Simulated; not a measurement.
Single-point calculation, with input and output: Sr$_{2}$Mg

System: Sr$_{2}$Mg (3 atoms in the cell).
Method: DFT, r2SCAN, plane waves, PAW, no spin polarisation.

The structure derives from a Materials Project entry. Figures and captions count atoms from 1; the log counts them from 0 in places.

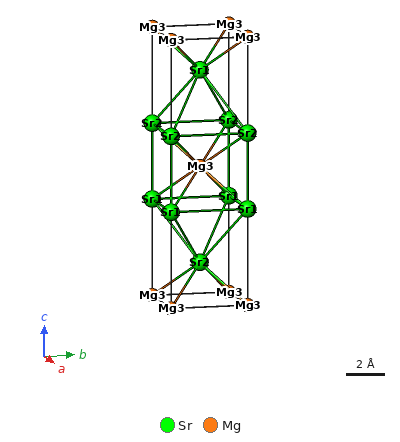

Figure 1. The structure (ball-and-stick view of the cell 2 times as large as that of the calculation, set on its symmetry axes, seen slightly off an axis; atoms are numbered from 1 in the order of the input). Near neighbours in the crystal (not all of them lie inside the picture): Sr has 4 Mg at 3.63 Å and 9 Sr at 4.13 to 4.36 Å; Mg has 8 Sr at 3.63 Å.

## Input file
```yaml
crystal:
  lattice:
    - [-2.1139543545, 2.1139543545, 7.3084589174]
    - [2.1139543545, -2.1139543545, 7.3084589174]
    - [2.1139543545, 2.1139543545, -7.3084589174]
  atoms:
    - { symbol: Sr, position: [0.3586531817, 0.3586531817, 0.0] }
    - { symbol: Sr, position: [0.6413468183, 0.6413468183, 0.0] }
    - { symbol: Mg, position: [0.0, 0.0, 0.0] }
basis:
  ecutwfc: 500
kpoints:
  mp_grid: { grid: [18, 18, 18] }
hamiltonian:
  xc: r2scan
scf:
  occupations: { method: gaussian, width: 0.1 }
output:
  forces: true
  eigenvalues: true
  stress: true
```

Launched with:
```bash
dft run input.yaml --threads 1 --pin off --max-ram 2560MiB --backend cpu --events-out ev --progress --plain --runs-dir out
```

## Log
```
basis.fft_grid_basis auto: the FFT boxes are laid along the combinations [[1, 0, 1], [0, 1, 1], [0, 0, 1]] of the cell's own vectors, 4.228, 4.228 and 7.896 Å long. The dense box has 32×32×60 points. Along the cell's own vectors, as sized, it would have 60×60×60, 3.52 times as many. Of the 16 symmetry operations that the crystal satisfies within crystal.symmetry.tolerance (time reversal apart; of a slab, those that keep its plane) the dense box along the cell's own vectors carries 16, and the one as laid loses 12 of those. basis.fft_grid_basis: typed keeps the cell's own vectors: state it where this run's energies or levels are differenced outside the engine with another run's, or held beside a run that keeps those vectors.
Engine: dft, x86_64-unknown-linux-gnu
Pseudopotentials: kind: paw
Pseudopotential: Sr, paw, valence charge 10, recommended cutoff 500 eV (meta_gga), Sr.paw
Pseudopotential: Mg, paw, valence charge 10, recommended cutoff 500 eV (meta_gga), Mg.paw
Functional definition: r2SCAN
  parameter k0 = 0.174
  parameter k1 = 0.065
  parameter a1 = 4.9479
  exchange = r2scan_x(k0 = k0, k1 = k1, a1 = a1)
  correlation = r2scan_c
Crystal: 3 atoms, lattice volume = 130.640 Å³
Basis set: ecut = 500 eV, 3323 PW (Γ), FFT grids on a1+a3, a2+a3, a3, exchange–correlation on 128×128×240 points (64 copies of the dense FFT grid, shifted against one another)
Bands: 19, of which v1, the nominal top of the filled ones, is band 15 counted from 1 (14 counted from 0)
Symmetry: 16 space group operations
Space group: I4/mmm (ITA 139), of the structure as read, at distance tolerance 5.1e-5 Å
k-points: 480 of 5832
Non-local potential: Sr, projectors of the file, l = 0: 3, l = 1: 2, l = 2: 2
Non-local potential: Mg, projectors of the file, l = 0: 3, l = 1: 2, l = 2: 1
PAW form: soft (Blöchl's): semilocal exchange-correlation on the pseudo side does not see the compensation charge
PAW frozen core: Sr, regenerated for the run's functional (the file was generated under x = pbe(κ = 0.804, μ = 0.2195149727645171), c = pbe(β = 0.06672455060314922))
PAW frozen core: Mg, regenerated for the run's functional (the file was generated under x = pbe(κ = 0.804, μ = 0.2195149727645171), c = pbe(β = 0.06672455060314922))
PAW one-centre angular grid: Sr, 302 points (default); XC on 160 Gauss nodes
PAW one-centre angular grid: Mg, 302 points (default); XC on 224 Gauss nodes
Initial density: superposition of atomic densities (neutral atoms: chi_scale 0, normalization atom), corrected by the library's trained network
Initial wavefunctions: pseudopotential atomic-orbital guess
Functional: x = r2scan, c = r2scan; τ floored in thin density (d = 2e-4 eV/Å³)
SCF iter   1: F=—  HF=-9036.674891 eV  |F-HF|=—  |Δ(HF+E_count)|=         —  Δρ=3.85e-3  dr2=1.82e-2  dr2_τ=5.90e-3  ethr=1.77e-3  ⟨swp⟩=8.4  Hψ=57175  notcnv=0
preconditioner: auto → Kerker (q_TF=auto, 2.135 Å⁻¹)  [metal: Δε(μ)=0.006 eV  Ē_g=2.995 eV  σ=0.100 eV  W_gap=0.03  n_scr=24 (ndim 8)  ℏωp=8.0 eV  f_vac=0.000  D(μ)=2.95/eV (n_scr^D=20)]
SCF iter   2: F=—  HF=-9036.736078 eV  |F-HF|=—  |Δ(HF+E_count)|=   6.12e-2  Δρ=2.11e-3  dr2=8.28e-3  dr2_τ=2.17e-4  ethr=6.07e-5  ⟨swp⟩=2.0  Hψ=22056  notcnv=0  defer=24
SCF iter   3: F=—  HF=-9036.737084 eV  |F-HF|=—  |Δ(HF+E_count)|=   1.01e-3  Δρ=6.46e-4  dr2=1.06e-3  dr2_τ=5.18e-5  ethr=2.76e-5  ⟨swp⟩=2.8  Hψ=16242  notcnv=0  defer=24
SCF iter   4: F=—  HF=-9036.737263 eV  |F-HF|=—  |Δ(HF+E_count)|=   1.79e-4  Δρ=1.50e-4  dr2=5.64e-5  dr2_τ=6.58e-6  ethr=3.54e-6  ⟨swp⟩=2.6  Hψ=12753  notcnv=0  defer=24
SCF iter   5: F=—  HF=-9036.737273 eV  |F-HF|=—  |Δ(HF+E_count)|=   9.49e-6  Δρ=2.92e-5  dr2=5.31e-6  dr2_τ=1.14e-7  ethr=1.88e-7  ⟨swp⟩=2.6  Hψ=14348  notcnv=0  defer=24
SCF iter   6: F=—  HF=-9036.737272 eV  |F-HF|=—  |Δ(HF+E_count)|=   8.36e-7  Δρ=6.91e-6  dr2=1.68e-7  dr2_τ=2.37e-8  ethr=1.77e-8  ⟨swp⟩=2.5  Hψ=13248  notcnv=0  defer=24
SCF iter   7: F=-9036.737272 eV  HF=-9036.737272 eV  |F-HF|=2.49e-10  |Δ(HF+E_count)|=   3.64e-8  Δρ=1.63e-6  dr2=5.50e-9  dr2_τ=3.91e-10  ethr=3.33e-10  ⟨swp⟩=7.7  Hψ=51231  notcnv=0
SCF 1 converged in 7 iterations: F = -9036.737272 eV  dr2 = 5.50e-9
  greatest PAW one-centre occupation: 1.000 electrons in one spin orbital (limit 2), on the Mg atom at site 2 (counted from 0), in its partial waves of l = 0
SCF converged after 7 iterations
Free energy (F): -9036.737272 eV
Harris-Foulkes:  -9036.737272 eV  (|F-HF|=2.49e-10)
Internal energy: -9036.721799 eV  (E = F + TS)
E sigma→0 (E₀):  -9036.729535 eV
Entropy (-TS):   -0.015472 eV (-5.157 meV/atom)
Fermi energy:    5.107226 eV
--- Per-component energies (eV) ---
  E_band       = -656.534423
  E_kinetic    = 558.876023
  E_local      = -3344.709190  (includes V_loc(G=0)·N_el)
  E_nonlocal   = 499.766245
  E_hartree    = 1061.206107
  E_xc         = -348.758010
  E_vxc        = -386.849986  (∫ρ·V_xc dr)
  E_paw        = -5727.864373  (= ΣΔE_a)
  E_vpaw       = -127.126908  (= ΣTr[D̂ρ^β])
  E_aug_tail   = -0.000002  (compensation charges beyond the density's cutoff)
  E_vtau       = 21.098130  (kinetic-family band-sum trace: ∫τ·v_τ [+ j·A + Jᵃ·Aᵃ] dr)
  E_ewald      = -1734.920317
  E_core_change = -0.318281  (= ΣΔE_core)
  E_smearing   = -0.015472  (= −TS)
  E_closure    = 0.000000  (closes the sum)
  Σ components = -9036.737272   (vs F -9036.737272, Δ=0.00e0)
--- Forces (eV/Å), atoms counted from 1 ---
  atom   1  Sr     0.00000000    -0.00000000     0.00061025
  atom   2  Sr    -0.00000000    -0.00000000    -0.00061025
  atom   3  Mg     0.00000000     0.00000000     0.00000000
  max |Σ_I F_I| component: 9.54e-18 eV/Å
--- Stress (GPa, compression-positive) ---
       -0.031271       0.000000       0.000000
        0.000000      -0.031271       0.000000
        0.000000       0.000000       0.001475
  P = ⅓ Tr σ = -0.0204 GPa (-0.204 kbar)
--- Band table (eV; the first three rows and the last of 480) ---
  k-point 0: bands = ["-73.8208", "-38.9233", "-38.9163", "-38.9163", "-32.5057", "-32.4940", "-13.9697", "-13.8256", "-13.8256", "-13.8053", "-13.8050", "-13.8050", "0.4999", "3.6226", "4.1124", "6.4518", "6.6785", "7.5281", "7.9087"]
  k-point 1: bands = ["-73.8208", "-38.9232", "-38.9164", "-38.9164", "-32.5052", "-32.4938", "-13.9678", "-13.8309", "-13.8291", "-13.8095", "-13.8080", "-13.8030", "0.5641", "3.6915", "4.1337", "6.4500", "6.5405", "7.3262", "8.0214"]
  k-point 2: bands = ["-73.8208", "-38.9232", "-38.9164", "-38.9164", "-32.5038", "-32.4931", "-13.9623", "-13.8421", "-13.8391", "-13.8223", "-13.8166", "-13.8001", "0.7536", "3.8924", "4.1977", "6.2335", "6.4435", "7.0142", "8.2624"]
  k-point 479: bands = ["-73.8208", "-38.9233", "-38.9163", "-38.9163", "-32.5018", "-32.4979", "-13.8921", "-13.8848", "-13.8331", "-13.8331", "-13.7974", "-13.7974", "0.9478", "2.0998", "5.6722", "6.0153", "6.9561", "7.4114", "7.6329"]
```

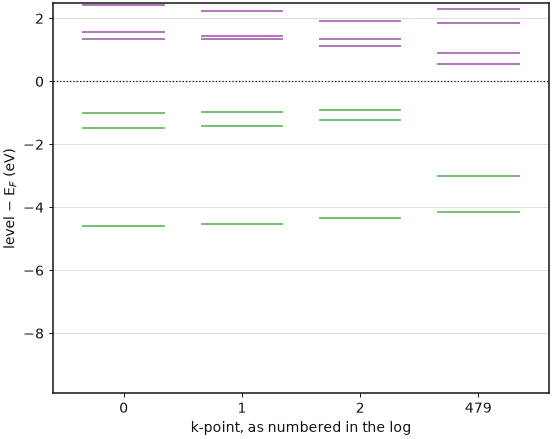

Figure 2. Kohn–Sham levels near the Fermi level (dotted) at the few k-points that the log prints; levels within 0.02 eV of each other stand side by side. The system is metallic on the full mesh.

## Key numbers

- outcome: converged
- space group (tolerance 0.01 Å): I4/mmm (139)
- electrons treated: 30
- free energy: −9036.7373 eV
- Fermi energy: 5.107 eV
- gap on the k-point mesh: none (metallic)
- pressure: −0.02 GPa
- largest force (length of the vector): 0.001 eV/Å
- hardware: 1 thread of Intel Xeon (Granite Rapids), 64 GiB of memory available, shared host
- wall time: 57 s
- peak memory: 1.4 GiB

Settings chosen away from the usual ones: kpoints.mp_grid.grid set to [18, 18, 18] (from [14, 14, 14]).
